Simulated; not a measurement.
SnSi3H9F: molecular dynamics (part 1 of 3)

The run: molecular dynamics of SnSi3H9F. Method and program: RKS revPBE-d3bjatm/def2-SVP.

The geometry comes from this level: PBE0-D4/def2-TZVP. Figures and captions count atoms from 1; the log counts them from 0 in places.

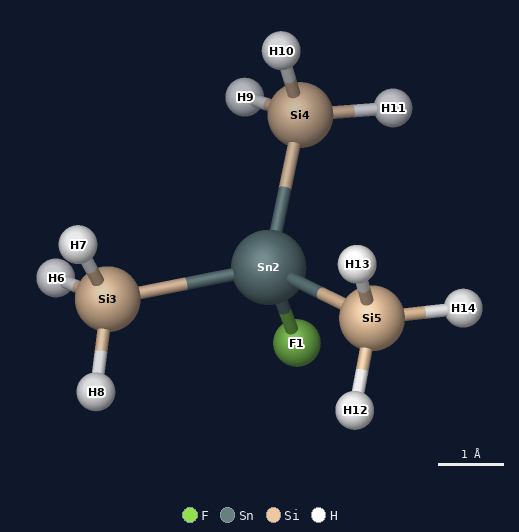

**Figure 1.** The input geometry (ball-and-stick view, seen at a tilt; atoms are numbered from 1 in the order of the input). Sticks mark near contacts. Bond lengths as drawn: F–Sn 1.95 Å, H–Si 1.49 Å and Si–Sn 2.57 Å.

**The input**
```yaml
crystal:
  periodic: [false, false, false]
  atoms:
    - {symbol: F, position_ang: [-2.133330, -1.051175, 0.363732]}
    - {symbol: Sn, position_ang: [-0.404613, -0.200812, 0.070746]}
    - {symbol: Si, position_ang: [0.493837, 0.161958, 2.454132]}
    - {symbol: Si, position_ang: [-1.006573, 1.956837, -1.194827]}
    - {symbol: Si, position_ang: [0.888453, -1.938998, -1.317099]}
    - {symbol: H, position_ang: [-0.428687, 1.040659, 3.217760]}
    - {symbol: H, position_ang: [1.827904, 0.814923, 2.364824]}
    - {symbol: H, position_ang: [0.635612, -1.143185, 3.148970]}
    - {symbol: H, position_ang: [-1.898835, 2.803656, -0.362319]}
    - {symbol: H, position_ang: [0.247476, 2.704417, -1.482174]}
    - {symbol: H, position_ang: [-1.680344, 1.624560, -2.476202]}
    - {symbol: H, position_ang: [1.033520, -3.200696, -0.546769]}
    - {symbol: H, position_ang: [2.239515, -1.394549, -1.620878]}
    - {symbol: H, position_ang: [0.173168, -2.206994, -2.590996]}
basis:
  gaussian: {orbitals: def2-SVP}
hamiltonian: {xc: {name: revPBE}, dispersion: d3bjatm}
md: {timestep: 1 fs, n_steps: 50, ensemble: nvt_nose_hoover, temperature: 500, initial_velocities: maxwell_boltzmann, seed: 673}
```

Machine: 4 threads of Arm Neoverse V2, 23 GiB of memory available, shared host.

Launched with:
```bash
dft run in.yaml --threads 4 --pin off --events-out ev --progress --plain --max-ram 11315MiB
```

**Log**
```
Functional definition: revPBE
  name "revPBE"
  cite "Zhang & Yang, Phys. Rev. Lett. 80, 890 (1998) doi:10.1103/PhysRevLett.80.890"
  cite "Perdew, Burke & Ernzerhof, Phys. Rev. Lett. 77, 3865 (1996) doi:10.1103/PhysRevLett.77.3865"
  parameter kappa = 1.245
  parameter beta = 0.06672455060314922
  exchange = pbe_x(kappa = kappa, mu = beta*pi^2/3)
  correlation = pbe_c(beta = beta)
1549 factors; their error is unknown
mean field evaluation 1: about -32310.4477 eV, gradient 4.1e1 eV
mean field evaluation 2: about -32280.7280 eV, gradient 1.4e2 eV
mean field evaluation 4: about -32314.0212 eV, gradient 8.5e0 eV
mean field evaluation 8: about -32314.2322 eV, gradient 3.5e-1 eV
mean field evaluation 16: about -32314.1244 eV, gradient 1.3e-4 eV
mean field -32314.12438926 eV, -1187.5221680052 hartree, gradient 4.2e-5 eV, S^2 0.000000; 0 other end points of the search recorded, 0 dependent functions left out
the calculation of the forces begins
reference -32314.12445140 eV, -1187.5221702889 hartree; 41, 41 occupied and 98, 98 virtual orbitals, 1549 factors
md step     0: t =     0.00 fs  T =   500.0 K  F+E_penalty+E_count = -32314.90981266 eV  E_kin = 0.775560 eV  conserved = -32314.13425267 eV  (27 SCF iters)
these checks for a lower state are left out or cut short: starts, cluster_reference, orbital_swaps, neighbouring_geometries, increment
1549 factors; their error is unknown
mean field -32314.12352099 eV, -1187.5221360967 hartree, gradient 1.0e-5 eV, S^2 0.000000; 0 other end points of the search recorded, 0 dependent functions left out
the calculation of the forces begins
reference -32314.12358334 eV, -1187.5221383882 hartree; 41, 41 occupied and 98, 98 virtual orbitals, 1549 factors
md step     1: t =     1.00 fs  T =   498.7 K  F+E_penalty+E_count = -32314.90743637 eV  E_kin = 0.773604 eV  conserved = -32314.13383229 eV  (29 SCF iters, 3 dispersion substeps)
[... from here on the SCF iterations and repeated set-up lines of each step are left out, up to the last step ...]
md step     2: t =     2.00 fs  T =   454.4 K  F+E_penalty+E_count = -32314.83634732 eV  E_kin = 0.704828 eV  conserved = -32314.13152147 eV  (29 SCF iters, 3 dispersion substeps)
md step     3: t =     3.00 fs  T =   387.7 K  F+E_penalty+E_count = -32314.73018733 eV  E_kin = 0.601312 eV  conserved = -32314.12889096 eV  (29 SCF iters, 3 dispersion substeps)
md step     4: t =     4.00 fs  T =   324.1 K  F+E_penalty+E_count = -32314.62958832 eV  E_kin = 0.502753 eV  conserved = -32314.12688798 eV  (29 SCF iters, 3 dispersion substeps)
md step     5: t =     5.00 fs  T =   283.8 K  F+E_penalty+E_count = -32314.56610541 eV  E_kin = 0.440255 eV  conserved = -32314.12596569 eV  (29 SCF iters, 3 dispersion substeps)
md step     6: t =     6.00 fs  T =   276.1 K  F+E_penalty+E_count = -32314.55436413 eV  E_kin = 0.428207 eV  conserved = -32314.12636914 eV  (29 SCF iters, 3 dispersion substeps)
md step     7: t =     7.00 fs  T =   296.8 K  F+E_penalty+E_count = -32314.58824435 eV  E_kin = 0.460440 eV  conserved = -32314.12815408 eV  (29 SCF iters, 3 dispersion substeps)
md step     8: t =     8.00 fs  T =   328.8 K  F+E_penalty+E_count = -32314.64041902 eV  E_kin = 0.510082 eV  conserved = -32314.13087605 eV  (29 SCF iters, 3 dispersion substeps)
md step     9: t =     9.00 fs  T =   346.7 K  F+E_penalty+E_count = -32314.67015181 eV  E_kin = 0.537728 eV  conserved = -32314.13320374 eV  (29 SCF iters, 3 dispersion substeps)
md step    10: t =    10.00 fs  T =   330.5 K  F+E_penalty+E_count = -32314.64472528 eV  E_kin = 0.512623 eV  conserved = -32314.13315679 eV  (29 SCF iters, 3 dispersion substeps)
md step    11: t =    11.00 fs  T =   283.8 K  F+E_penalty+E_count = -32314.56868173 eV  E_kin = 0.440192 eV  conserved = -32314.12982651 eV  (29 SCF iters, 3 dispersion substeps)
md step    12: t =    12.00 fs  T =   238.8 K  F+E_penalty+E_count = -32314.49434459 eV  E_kin = 0.370416 eV  conserved = -32314.12553994 eV  (29 SCF iters, 3 dispersion substeps)
md step    13: t =    13.00 fs  T =   233.9 K  F+E_penalty+E_count = -32314.48542718 eV  E_kin = 0.362779 eV  conserved = -32314.12454711 eV  (28 SCF iters, 3 dispersion substeps)
md step    14: t =    14.00 fs  T =   277.8 K  F+E_penalty+E_count = -32314.55649016 eV  E_kin = 0.430886 eV  conserved = -32314.12785619 eV  (28 SCF iters, 3 dispersion substeps)
md step    15: t =    15.00 fs  T =   341.3 K  F+E_penalty+E_count = -32314.65863384 eV  E_kin = 0.529347 eV  conserved = -32314.13201015 eV  (29 SCF iters, 3 dispersion substeps)
md step    16: t =    16.00 fs  T =   385.1 K  F+E_penalty+E_count = -32314.72779082 eV  E_kin = 0.597334 eV  conserved = -32314.13376790 eV  (29 SCF iters, 3 dispersion substeps)
md step    17: t =    17.00 fs  T =   389.7 K  F+E_penalty+E_count = -32314.73338220 eV  E_kin = 0.604479 eV  conserved = -32314.13287186 eV  (29 SCF iters, 3 dispersion substeps)
md step    18: t =    18.00 fs  T =   360.8 K  F+E_penalty+E_count = -32314.68568714 eV  E_kin = 0.559646 eV  conserved = -32314.13067324 eV  (27 SCF iters, 3 dispersion substeps)
md step    19: t =    19.00 fs  T =   318.4 K  F+E_penalty+E_count = -32314.61708433 eV  E_kin = 0.493934 eV  conserved = -32314.12841413 eV  (29 SCF iters, 3 dispersion substeps)
md step    20: t =    20.00 fs  T =   284.5 K  F+E_penalty+E_count = -32314.56227337 eV  E_kin = 0.441311 eV  conserved = -32314.12682141 eV  (29 SCF iters, 3 dispersion substeps)
md step    21: t =    21.00 fs  T =   274.7 K  F+E_penalty+E_count = -32314.54591806 eV  E_kin = 0.426057 eV  conserved = -32314.12631028 eV  (29 SCF iters, 3 dispersion substeps)
md step    22: t =    22.00 fs  T =   293.8 K  F+E_penalty+E_count = -32314.57581738 eV  E_kin = 0.455763 eV  conserved = -32314.12714492 eV  (29 SCF iters, 3 dispersion substeps)
md step    23: t =    23.00 fs  T =   333.6 K  F+E_penalty+E_count = -32314.63895859 eV  E_kin = 0.517487 eV  conserved = -32314.12931048 eV  (29 SCF iters, 3 dispersion substeps)
md step    24: t =    24.00 fs  T =   373.1 K  F+E_penalty+E_count = -32314.70214957 eV  E_kin = 0.578724 eV  conserved = -32314.13214658 eV  (29 SCF iters, 3 dispersion substeps)
md step    25: t =    25.00 fs  T =   386.1 K  F+E_penalty+E_count = -32314.72317820 eV  E_kin = 0.598819 eV  conserved = -32314.13405934 eV  (29 SCF iters, 3 dispersion substeps)
md step    26: t =    26.00 fs  T =   356.9 K  F+E_penalty+E_count = -32314.67594624 eV  E_kin = 0.553528 eV  conserved = -32314.13310667 eV  (28 SCF iters, 3 dispersion substeps)
md step    27: t =    27.00 fs  T =   297.3 K  F+E_penalty+E_count = -32314.57860527 eV  E_kin = 0.461191 eV  conserved = -32314.12900398 eV  (29 SCF iters, 3 dispersion substeps)
md step    28: t =    28.00 fs  T =   246.3 K  F+E_penalty+E_count = -32314.49460301 eV  E_kin = 0.382111 eV  conserved = -32314.12486591 eV  (29 SCF iters, 3 dispersion substeps)
md step    29: t =    29.00 fs  T =   241.0 K  F+E_penalty+E_count = -32314.48546955 eV  E_kin = 0.373834 eV  conserved = -32314.12475356 eV  (29 SCF iters, 3 dispersion substeps)
md step    30: t =    30.00 fs  T =   282.7 K  F+E_penalty+E_count = -32314.55309148 eV  E_kin = 0.438476 eV  conserved = -32314.12857635 eV  (28 SCF iters, 3 dispersion substeps)
md step    31: t =    31.00 fs  T =   337.3 K  F+E_penalty+E_count = -32314.64052257 eV  E_kin = 0.523138 eV  conserved = -32314.13238735 eV  (29 SCF iters, 3 dispersion substeps)
md step    32: t =    32.00 fs  T =   367.8 K  F+E_penalty+E_count = -32314.68777686 eV  E_kin = 0.570548 eV  conserved = -32314.13345679 eV  (29 SCF iters, 3 dispersion substeps)
md step    33: t =    33.00 fs  T =   360.8 K  F+E_penalty+E_count = -32314.67417060 eV  E_kin = 0.559634 eV  conserved = -32314.13206337 eV  (29 SCF iters, 3 dispersion substeps)
md step    34: t =    34.00 fs  T =   326.8 K  F+E_penalty+E_count = -32314.61778360 eV  E_kin = 0.506894 eV  conserved = -32314.12967621 eV  (29 SCF iters, 3 dispersion substeps)
md step    35: t =    35.00 fs  T =   288.0 K  F+E_penalty+E_count = -32314.55425670 eV  E_kin = 0.446734 eV  conserved = -32314.12747244 eV  (29 SCF iters, 3 dispersion substeps)
md step    36: t =    36.00 fs  T =   266.0 K  F+E_penalty+E_count = -32314.51762785 eV  E_kin = 0.412532 eV  conserved = -32314.12613356 eV  (29 SCF iters, 3 dispersion substeps)
md step    37: t =    37.00 fs  T =   273.9 K  F+E_penalty+E_count = -32314.52869918 eV  E_kin = 0.424779 eV  conserved = -32314.12605906 eV  (28 SCF iters, 3 dispersion substeps)
md step    38: t =    38.00 fs  T =   312.4 K  F+E_penalty+E_count = -32314.58856593 eV  E_kin = 0.484500 eV  conserved = -32314.12744671 eV  (29 SCF iters, 3 dispersion substeps)
md step    39: t =    39.00 fs  T =   367.8 K  F+E_penalty+E_count = -32314.67572967 eV  E_kin = 0.570514 eV  conserved = -32314.13008090 eV  (29 SCF iters, 3 dispersion substeps)
md step    40: t =    40.00 fs  T =   414.9 K  F+E_penalty+E_count = -32314.74991972 eV  E_kin = 0.643575 eV  conserved = -32314.13295494 eV  (29 SCF iters, 3 dispersion substeps)
md step    41: t =    41.00 fs  T =   427.3 K  F+E_penalty+E_count = -32314.76848890 eV  E_kin = 0.662800 eV  conserved = -32314.13420646 eV  (29 SCF iters, 3 dispersion substeps)
md step    42: t =    42.00 fs  T =   395.3 K  F+E_penalty+E_count = -32314.71492056 eV  E_kin = 0.613097 eV  conserved = -32314.13222929 eV  (30 SCF iters, 3 dispersion substeps)
md step    43: t =    43.00 fs  T =   338.7 K  F+E_penalty+E_count = -32314.62110184 eV  E_kin = 0.525349 eV  conserved = -32314.12787352 eV  (29 SCF iters, 3 dispersion substeps)
md step    44: t =    44.00 fs  T =   297.2 K  F+E_penalty+E_count = -32314.55222918 eV  E_kin = 0.460927 eV  conserved = -32314.12494475 eV  (29 SCF iters, 3 dispersion substeps)
md step    45: t =    45.00 fs  T =   296.7 K  F+E_penalty+E_count = -32314.55141679 eV  E_kin = 0.460260 eV  conserved = -32314.12626355 eV  (29 SCF iters, 3 dispersion substeps)
md step    46: t =    46.00 fs  T =   326.5 K  F+E_penalty+E_count = -32314.59985441 eV  E_kin = 0.506480 eV  conserved = -32314.13006105 eV  (29 SCF iters, 3 dispersion substeps)
md step    47: t =    47.00 fs  T =   352.3 K  F+E_penalty+E_count = -32314.64066454 eV  E_kin = 0.546471 eV  conserved = -32314.13264415 eV  (29 SCF iters, 3 dispersion substeps)
md step    48: t =    48.00 fs  T =   348.0 K  F+E_penalty+E_count = -32314.63200908 eV  E_kin = 0.539752 eV  conserved = -32314.13256566 eV  (29 SCF iters, 3 dispersion substeps)
md step    49: t =    49.00 fs  T =   311.2 K  F+E_penalty+E_count = -32314.57136991 eV  E_kin = 0.482786 eV  conserved = -32314.13067944 eV  (29 SCF iters, 3 dispersion substeps)
these checks for a lower state are left out or cut short: starts, cluster_reference, orbital_swaps, neighbouring_geometries, increment
1549 factors; their error is unknown
mean field -32313.72233653 eV, -1187.5073928398 hartree, gradient 1.6e-5 eV, S^2 0.000000; 0 other end points of the search recorded, 0 dependent functions left out
the calculation of the forces begins
reference -32313.72239859 eV, -1187.5073951204 hartree; 41, 41 occupied and 98, 98 virtual orbitals, 1549 factors
1549 factors; their error is unknown
mean field evaluation 416: about -32313.8332 eV, gradient 3.1e-2 eV
mean field -32313.72233653 eV, -1187.5073928398 hartree, gradient 1.6e-5 eV, S^2 0.000000; 1 other end points of the search recorded, 0 dependent functions left out
the calculation of the forces begins
reference -32313.72239859 eV, -1187.5073951204 hartree; 41, 41 occupied and 98, 98 virtual orbitals, 1549 factors
md step    50: t =    50.00 fs  T =   258.4 K  F+E_penalty+E_count = -32314.48540744 eV  E_kin = 0.400775 eV  conserved = -32314.12831045 eV  (28 SCF iters, 3 dispersion substeps)
```

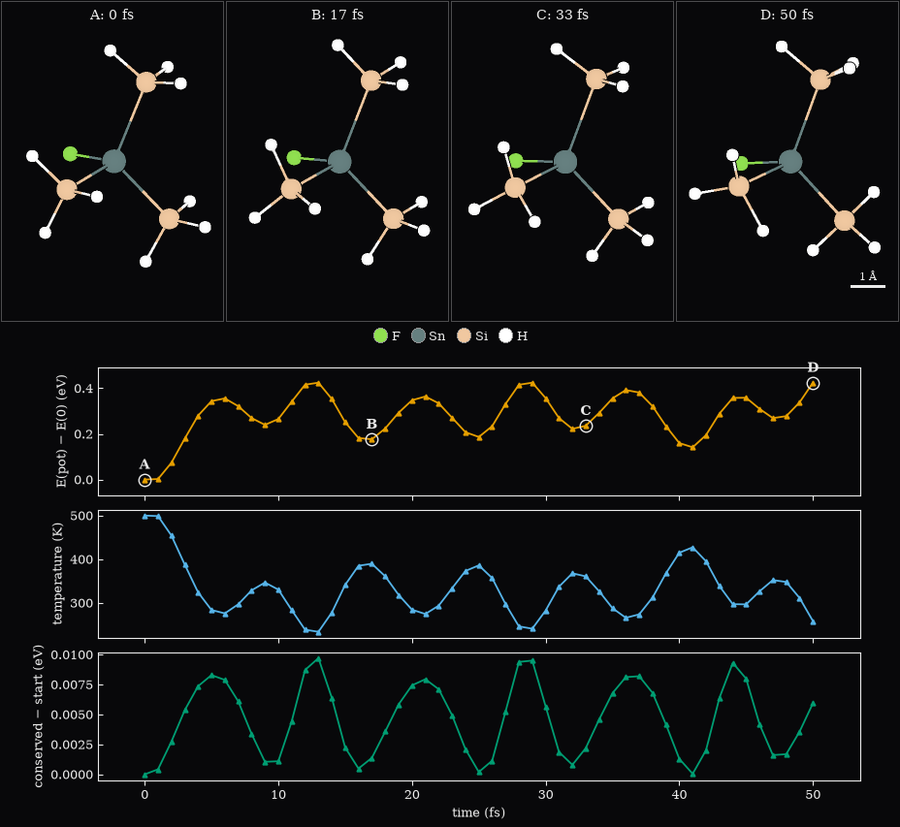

**Figure 2.** Frames of the molecular dynamics (ball-and-stick, seen at a tilt) above the curves, on which the letters mark them. The trajectory kept here has 51 frames over 50 fs. The temperature starts at 500 K, ranges from 234 to 500 K and averages 326 K over the second half. The potential energy ends 0.424 eV above its first value. The conserved quantity stays within 0.0097 eV. After an unweighted best fit of the last frame on the first, the root-mean-square displacement is 0.65 Å, and H8 has moved furthest (1.20 Å).

```
Total energy: -32314.48546949 eV, -1187.5354374589 hartree
Atom 0 at    -2.018276    -1.264330     0.560748 Å, force     0.250893     0.371342    -0.386242 eV/Å
Atom 1 at    -0.381506    -0.200145     0.029102 Å, force    -0.090477     0.166180     0.614731 eV/Å
Atom 2 at     0.395364     0.258334     2.512634 Å, force     0.772176    -0.829788    -0.588164 eV/Å
Atom 3 at    -1.023499     2.073101    -1.151597 Å, force     0.012547     1.034267    -0.993639 eV/Å
Atom 4 at     0.861158    -2.030448    -1.372904 Å, force     0.910871     0.653113     0.103417 eV/Å
Atom 5 at     0.461802     1.665720     3.011504 Å, force     0.077593     0.157905    -0.051906 eV/Å
Atom 6 at     1.817602    -0.427724     2.498067 Å, force    -0.882382     0.480578     0.366336 eV/Å
Atom 7 at    -0.637258    -0.510364     3.296304 Å, force     0.207607    -0.024549     0.098507 eV/Å
Atom 8 at    -2.190904     2.738291    -0.427337 Å, force     0.191573    -0.252164    -0.068501 eV/Å
Atom 9 at     0.056930     3.231820    -1.294851 Å, force    -0.443701    -1.017201     0.407028 eV/Å
Atom 10 at    -1.432859     1.905363    -2.640480 Å, force     0.046154    -0.134606     0.651325 eV/Å
Atom 11 at     0.381800    -3.294328    -0.743421 Å, force     0.034485    -0.262594    -0.112409 eV/Å
Atom 12 at     2.439610    -1.922609    -1.377782 Å, force    -1.128007    -0.074877     0.063375 eV/Å
Atom 13 at     0.338660    -1.781119    -2.758355 Å, force     0.040666    -0.267605    -0.103858 eV/Å
Dipole moment:     0.488704     0.089567    -0.108047 e Å
```

**Trajectory as extended XYZ (Å, eV, eV/Å), 33 of the 51 frames kept, from step=0 to step=50**
```
14
Properties=species:S:1:pos:R:3:forces:R:3 step=0 time_fs=0.0 energy=-32314.90981 temperature=500.0
F    -2.1333   -1.0512    0.3637   -0.9305  -0.4578   0.1579
Sn   -0.4046   -0.2008    0.0707    0.6713   0.3303  -0.1140
Si    0.4938    0.1620    2.4541   -0.0159  -0.0029  -0.1580
Si   -1.0066    1.9568   -1.1948    0.0789  -0.1167   0.0733
Si    0.8885   -1.9390   -1.3171   -0.0409   0.1300   0.0814
H    -0.4287    1.0407    3.2178   -0.2056   0.1987   0.1844
H     1.8279    0.8149    2.3648    0.3054   0.1488   0.0010
H     0.6356   -1.1432    3.1490    0.0341  -0.2934   0.1689
H    -1.8988    2.8037   -0.3623   -0.2064   0.2004   0.1816
H     0.2475    2.7044   -1.4822    0.2743   0.1858  -0.0752
H    -1.6803    1.6246   -2.4762   -0.1571  -0.0652  -0.2947
H     1.0335   -3.2007   -0.5468    0.0366  -0.2942   0.1668
H     2.2395   -1.3945   -1.6209    0.3128   0.1061  -0.0799
H     0.1732   -2.2070   -2.5910   -0.1569  -0.0699  -0.2936
```

Run time: the run behind this (14 atoms in its input) took 81 s (wall time) on 4 threads of Arm Neoverse V2. The machine was shared, and the program was a development build.
